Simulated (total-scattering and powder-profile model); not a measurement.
# Preferred orientation in the powder pattern of CoNi₂Se₄

CoNi₂Se₄, monoclinic, space group Cm (No. 8), with a = 11.991 Å, b = 3.632 Å, c = 6.165 Å and β = 120.1° (computed by DFT). The lines were simulated for Cu Kα₁ radiation, once for crystallites that point in all directions alike and once for a sample with a preferred orientation. Lines that stand closer than their width are drawn as one, and each pattern is scaled to its own strongest.

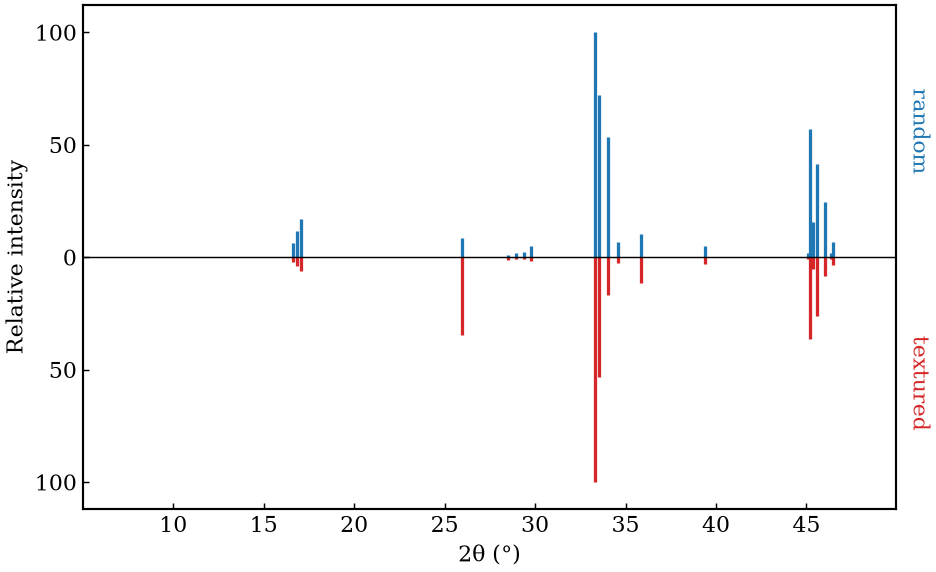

The clearest sign is the peak at 34.0°, (402̄): 53 % of the strongest in the random powder, 17 % in the textured one. The texture follows the March–Dollase function with parameter 0.5, under 1: crystallites lie mostly with (110) planes parallel to the sample's surface, as plates do, and reflections of planes near to them gain. Positions don't change, so such a pattern still fits the lattice but not the intensities that the structure alone would give. The run says nothing on whether this crystal structure is the stable one.
